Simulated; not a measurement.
# Bands of MoSe₂ along high-symmetry lines

MoSe₂, hexagonal, space group P6₃/mmc (No. 194), with a = 3.288 Å and c = 12.900 Å. The plot shows bands computed with PBE (a plane-wave cutoff of 420 eV and 13 × 13 × 3 k-points). Dots are the computed points. Zero is the top of the valence band.

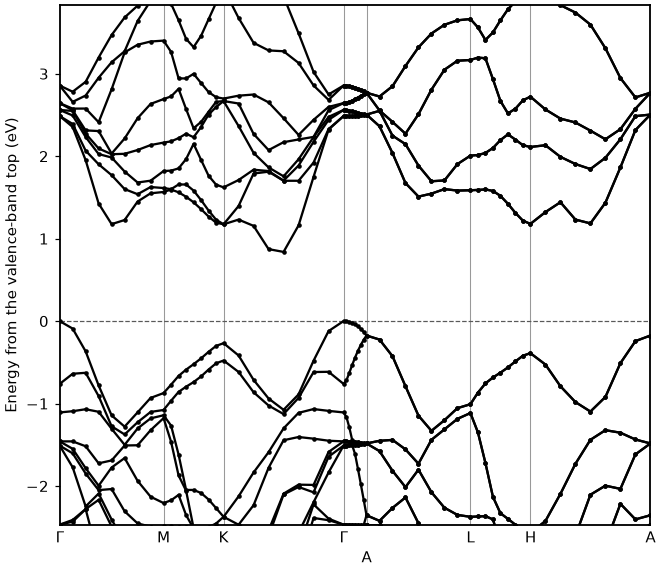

## Questions

1. Where on the path is the highest filled state?
2. Where does the lowest empty state lie?
3. Is the gap on this path direct, and how large is it?

## Answers

1. At Γ.
2. Between K and Γ (about 50 % of the way from K).
3. Indirect, 0.84 eV; the smallest vertical gap is 1.44 eV.

PBE as a rule gives too small a gap, so the measured one is probably larger. The run leaves out spin–orbit coupling, which splits some of these bands by up to a few tenths of an eV.

What the underlying runs cost (PBE, MoSe2, 6 atoms, k-mesh 13×13×3, cutoff 420 eV), all on 4 threads of Arm Neoverse V2, shared host:

| run | dense mesh | wall time |
| --- | --- | --- |
| SCF | – | 3.6 s |
| SCF, dense-mesh levels and bands, from a saved state | 18×18×4 | 10 s |
